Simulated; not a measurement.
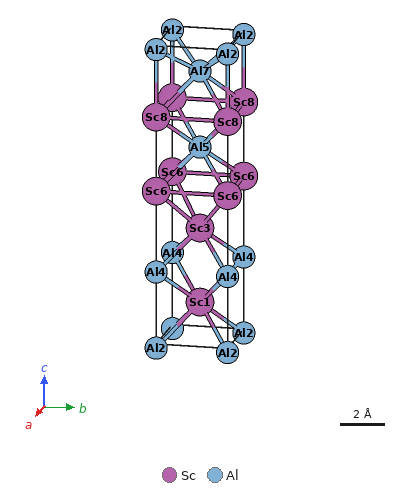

Figure 1. The structure as given in the input (ball-and-stick view of the cell of the calculation, seen slightly off an axis; atoms are numbered from 1 in the order of the input).

ScAl: single-point calculation

The run: single-point calculation of ScAl (interface cell, 8 atoms in the cell). Method and program: DFT PBE, scalar-relativistic, plane waves, PAW, no spin polarisation.

The structure derives from a Materials Project entry. It belongs to a series of runs on one base structure; here: antiphase boundary on (0 0 1), species swapped, relaxed, on a denser mesh. Figures and captions count atoms from 1; the log counts them from 0 in places.

## Input
```yaml
crystal:
  lattice:
    - [3.3790994162, 0.0, 0.0]
    - [0.0, 3.3790994162, 0.0]
    - [0.0, 0.0, 14.3132980844]
  atoms:
    - { symbol: Sc, position: [0.5, 0.5, 0.1150673211] }
    - { symbol: Al, position: [0.0, 0.0, -0.0138533861] }
    - { symbol: Sc, position: [0.5, 0.5, 0.3631511514] }
    - { symbol: Al, position: [0.0, 0.0, 0.2408492144] }
    - { symbol: Al, position: [0.5, 0.5, 0.6341507856] }
    - { symbol: Sc, position: [0.0, 0.0, 0.5118488486] }
    - { symbol: Al, position: [0.5, 0.5, 0.8888533861] }
    - { symbol: Sc, position: [0.0, 0.0, 0.7599326789] }
basis:
  ecutwfc: 420
kpoints:
  mp_grid: { grid: [16, 16, 6] }
hamiltonian:
  xc: pbe
scf:
  occupations: { method: gaussian, width: 0.1 }
output:
  forces: true
  stress: true
  eigenvalues: true
  write_density: true
  write_potential: true
  elf: true
  volumetric_format: npy
```

Machine: 2 threads of Intel Xeon (Emerald Rapids), 32 GiB of memory available, shared host.

Command:
```bash
dft run input.yaml --threads 2 --pin off --max-ram 5120MiB --backend cpu --events-out ev --progress --plain --runs-dir out
```

## Output
```
Engine: dft, x86_64-unknown-linux-gnu
Pseudopotentials: kind: paw
Pseudopotential: Sc, paw, valence charge 11, recommended cutoff 420 eV (normal), Sc.paw
Pseudopotential: Al, paw, valence charge 3, recommended cutoff 420 eV (normal), Al.paw
Functional definition: PBE
  parameter kappa = 0.804
  parameter beta = 0.06672455060314922
  exchange = pbe_x(kappa = kappa, mu = beta*pi^2/3)
  correlation = pbe_c(beta = beta)
Crystal: 8 atoms, lattice volume = 163.434 Å³
Basis set: ecut = 420 eV, 3199 PW (Γ), exchange–correlation on 48×48×192 points (8 copies of the dense FFT grid, shifted against one another)
Bands: 36, of which v1, the nominal top of the filled ones, is band 28 counted from 1 (27 counted from 0)
Symmetry: 16 space group operations
Space group: P4/nmm (ITA 129), of the structure as read, at distance tolerance 5.5e-5 Å
k-points: 180 of 1536
Non-local potential: Sc, projectors of the file, l = 0: 3, l = 1: 2, l = 2: 3, l = 3: 1
Non-local potential: Al, projectors of the file, l = 0: 2, l = 1: 2, l = 2: 1
PAW form: soft (Blöchl's): semilocal exchange-correlation on the pseudo side does not see the compensation charge
PAW one-centre angular grid: Sc, 590 points (default); XC on 64 Gauss nodes
PAW one-centre angular grid: Al, 110 points (default); XC on 64 Gauss nodes
Initial density: superposition of atomic densities (neutral atoms: chi_scale 0, normalization atom), corrected by the library's trained network
Initial wavefunctions: pseudopotential atomic-orbital guess
Functional: x = pbe(κ = 0.804, μ = 0.2195149727645171), c = pbe(β = 0.06672455060314922)
SCF iter   1: F=—  HF=-10695.595471 eV  |F-HF|=—  |Δ(HF+E_count)|=         —  Δρ=4.55e-3  dr2=6.62e-1  ethr=1.77e-3  ⟨swp⟩=5.7  Hψ=28288  notcnv=0
preconditioner: auto → Kerker (q_TF=auto, 2.282 Å⁻¹)  [metal: Δε(μ)=0.002 eV  Ē_g=3.784 eV  σ=0.100 eV  W_gap=0.01  n_scr=38 (ndim 8)  ℏωp=14.2 eV  f_vac=0.000  D(μ)=9.11/eV (n_scr^D=94)]
SCF iter   2: F=—  HF=-10695.584791 eV  |F-HF|=—  |Δ(HF+E_count)|=   1.07e-2  Δρ=1.59e-3  dr2=4.35e-2  ethr=1.18e-3  ⟨swp⟩=1.0  Hψ=7920  notcnv=0  defer=1
SCF iter   3: F=—  HF=-10695.583265 eV  |F-HF|=—  |Δ(HF+E_count)|=   1.53e-3  Δρ=7.04e-4  dr2=2.93e-3  ethr=7.77e-5  ⟨swp⟩=1.0  Hψ=6245  notcnv=0  defer=1
SCF iter   4: F=—  HF=-10695.582933 eV  |F-HF|=—  |Δ(HF+E_count)|=   3.32e-4  Δρ=1.17e-4  dr2=5.49e-5  ethr=5.23e-6  ⟨swp⟩=1.7  Hψ=6577  notcnv=0  defer=1
SCF iter   5: F=—  HF=-10695.582965 eV  |F-HF|=—  |Δ(HF+E_count)|=   3.26e-5  Δρ=3.28e-5  dr2=5.42e-6  ethr=9.81e-8  ⟨swp⟩=2.0  Hψ=8112  notcnv=0  defer=1
SCF iter   6: F=—  HF=-10695.582965 eV  |F-HF|=—  |Δ(HF+E_count)|=   3.14e-7  Δρ=7.71e-6  dr2=2.65e-7  ethr=9.68e-9  ⟨swp⟩=1.9  Hψ=9925  notcnv=0  defer=1
SCF iter   7: F=-10695.582965 eV  HF=-10695.582965 eV  |F-HF|=2.77e-9  |Δ(HF+E_count)|=   2.35e-8  Δρ=1.45e-6  dr2=5.52e-9  ethr=1.79e-10  ⟨swp⟩=11.7  Hψ=36616  notcnv=0
SCF 1 converged in 7 iterations: F = -10695.582965 eV  dr2 = 5.52e-9
  greatest PAW one-centre occupation: 0.998 electrons in one spin orbital (limit 2), on the Sc atom at site 5 (counted from 0), in its partial waves of l = 0
```

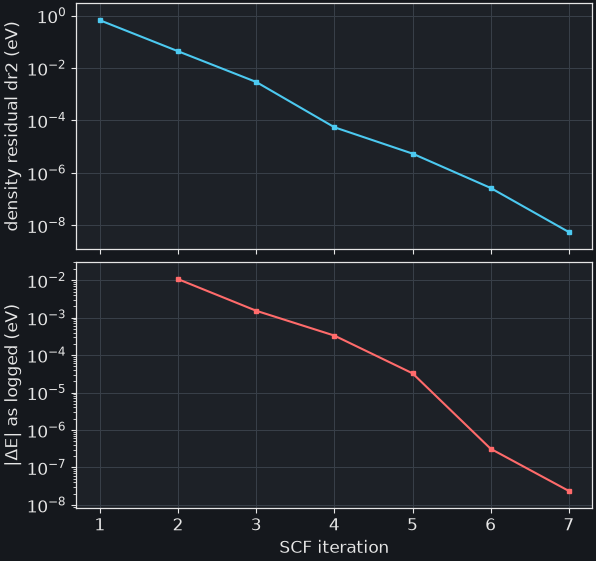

Figure 2. Convergence of the self-consistent field: density residual dr2 and size of the energy change against the SCF iteration. The residual falls at every step.

```
SCF converged after 7 iterations
Free energy (F): -10695.582965 eV
Harris-Foulkes:  -10695.582965 eV  (|F-HF|=2.77e-9)
Internal energy: -10695.539262 eV  (E = F + TS)
E sigma→0 (E₀):  -10695.561114 eV
Entropy (-TS):   -0.043703 eV (-5.463 meV/atom)
Fermi energy:    8.735936 eV
--- Per-component energies (eV) ---
  E_band       = -647.669599
  E_kinetic    = 1131.322846
  E_local      = -4190.138580  (includes V_loc(G=0)·N_el)
  E_nonlocal   = 373.860482
  E_hartree    = 1573.673504
  E_xc         = -574.992642
  E_vxc        = -630.744483  (∫ρ·V_xc dr)
  E_paw        = -5691.627137  (= ΣΔE_a)
  E_vpaw       = -479.315769  (= ΣTr[D̂ρ^β])
  E_aug_tail   = 0.000032  (compensation charges beyond the density's cutoff)
  E_ewald      = -3317.637766
  E_smearing   = -0.043703  (= −TS)
  E_closure    = 0.000000  (closes the sum)
  Σ components = -10695.582965   (vs F -10695.582965, Δ=0.00e0)
--- Forces (eV/Å), atoms counted from 1 ---
  atom   1  Sc    -0.00000000     0.00000000     0.00121587
  atom   2  Al    -0.00000000     0.00000000     0.00047133
  atom   3  Sc    -0.00000000     0.00000000    -0.02140507
  atom   4  Al     0.00000000     0.00000000     0.00101932
  atom   5  Al    -0.00000000     0.00000000    -0.00101932
  atom   6  Sc     0.00000000     0.00000000     0.02140507
  atom   7  Al     0.00000000     0.00000000    -0.00047133
  atom   8  Sc     0.00000000     0.00000000    -0.00121587
  max |Σ_I F_I| component: 2.82e-18 eV/Å
--- Stress (GPa, compression-positive) ---
       -2.704872       0.000000      -0.000000
        0.000000      -2.704872      -0.000000
       -0.000000      -0.000000       0.048347
  P = ⅓ Tr σ = -1.7871 GPa (-17.871 kbar)
--- Band table (eV; the first three rows and the last of 180) ---
  k-point 0: bands = ["-40.7626", "-40.7625", "-40.7005", "-40.6507", "-19.4546", "-19.3962", "-19.3809", "-19.3397", "-19.3397", "-19.3396", "-19.3396", "-19.2738", "-19.2738", "-19.2490", "-19.1745", "-19.1745", "-0.2358", "1.4638", "1.5067", "3.8299", "4.5950", "6.7283", "7.0856", "8.2557", "8.4119", "8.7017", "8.7215", "9.6931", "9.8443", "9.8443", "10.2910", "10.2910", "10.4174", "10.4174", "10.8887", "11.4516"]
  k-point 1: bands = ["-40.7626", "-40.7625", "-40.7005", "-40.6507", "-19.4545", "-19.3965", "-19.3807", "-19.3397", "-19.3397", "-19.3396", "-19.3396", "-19.2738", "-19.2738", "-19.2490", "-19.1744", "-19.1744", "-0.2349", "1.3676", "1.6189", "3.7179", "4.7657", "6.4541", "7.2985", "8.2578", "8.4086", "8.6615", "8.7617", "9.6905", "9.8571", "9.8571", "10.1969", "10.1969", "10.5336", "10.5336", "10.8894", "11.3648"]
  k-point 2: bands = ["-40.7626", "-40.7625", "-40.7005", "-40.6507", "-19.4544", "-19.3970", "-19.3802", "-19.3397", "-19.3397", "-19.3397", "-19.3397", "-19.2738", "-19.2738", "-19.2490", "-19.1745", "-19.1745", "-0.2332", "1.2907", "1.7302", "3.5502", "5.1168", "6.0375", "7.5259", "8.2623", "8.4007", "8.6253", "8.7978", "9.6852", "9.8932", "9.8932", "10.0860", "10.0860", "10.7067", "10.7067", "10.8936", "11.1874"]
  k-point 179: bands = ["-40.7361", "-40.7361", "-40.6493", "-40.6493", "-19.4787", "-19.4787", "-19.4786", "-19.4786", "-19.4386", "-19.4386", "-19.3651", "-19.3651", "-19.3032", "-19.3032", "-19.2848", "-19.2848", "4.9846", "4.9846", "5.6676", "5.6676", "6.1265", "6.1265", "6.7671", "6.7671", "6.8291", "6.8291", "7.3582", "7.3582", "8.6565", "8.6565", "8.9831", "8.9831", "9.0438", "9.0438", "10.5544", "10.5544"]
```

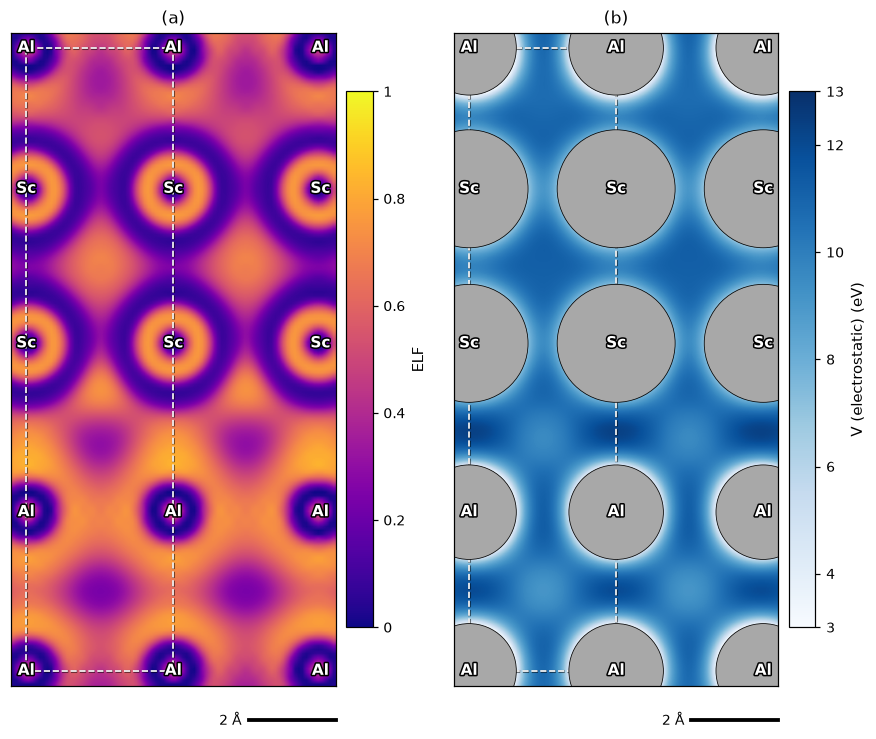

Figure 3. (a) electron localisation function; (b) electrostatic potential energy of an electron on the (100) plane of the calculation cell. Grey discs, where drawn, cover atomic cores. Sc–Al (3.24 Å): the ELF is about 0.45 at the midpoint (nearly free electrons, as in a simple metal). Sc–Sc (3.38 Å): the ELF is about 0.30 at the midpoint (no localised pair between them).  The strong features right at Sc lie inside the PAW spheres (semicore, d or f shells) and say nothing about bonding. Outside the cores the potential energy rises away from the atoms and is highest about 1.9 Å from the nearest atoms; outside the discs it spans about 8 eV, and its zero is arbitrary. Core electrons are frozen (PAW), so the fields are smoothed inside the atomic spheres.

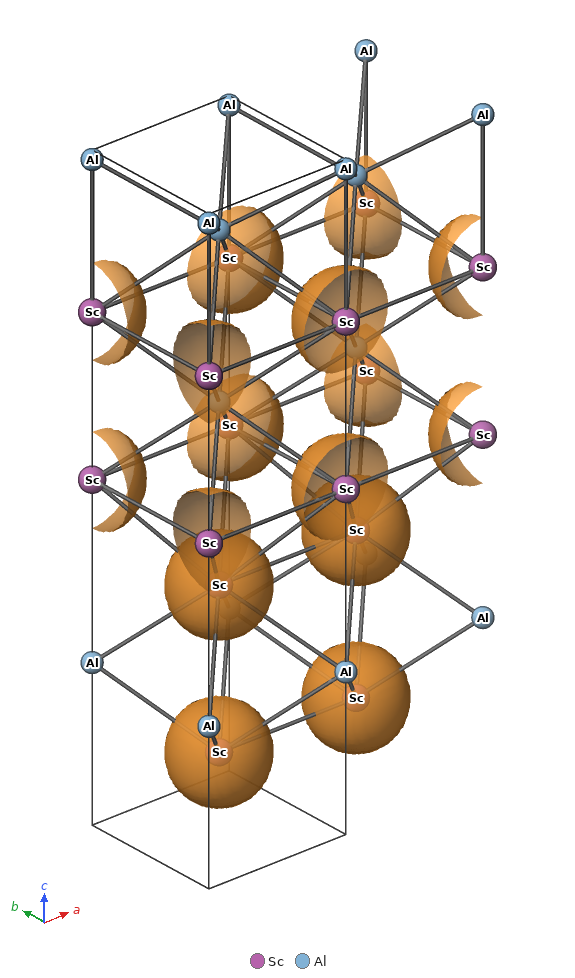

Figure 4. Isosurface of the valence charge density (pseudo) at 0.3 e/Å³ (orange), seen at an oblique angle. Sticks mark near contacts. The outline is the calculation cell. At this value the density breaks into separate islands; it holds about 60 % of the electrons treated as valence (semicore included). It is pinched off along the Al–Al (2.77 Å), Sc–Al (2.96 Å), Sc–Sc (3.20 Å) and Sc–Al (3.02 Å) contacts. On the grid the lowest density along these lines, outside the cores, is 0.21 e/Å³ (Al–Al, 2.77 Å), 0.15 e/Å³ (Sc–Al, 2.96 Å), 0.12 e/Å³ (Sc–Sc, 3.20 Å) and 0.15 e/Å³ (Sc–Al, 3.02 Å).

## Results in brief

| quantity | value |
| --- | --- |
| outcome | converged |
| electrons treated | 56 |
| free energy | −10695.5830 eV |
| Fermi energy | 8.736 eV |
| gap on the k-point mesh | none (metallic) |
| largest force (length of the vector) | 0.021 eV/Å |
| wall time | 19 s (CPU time 38 s) |
| peak memory | 0.99 GiB |
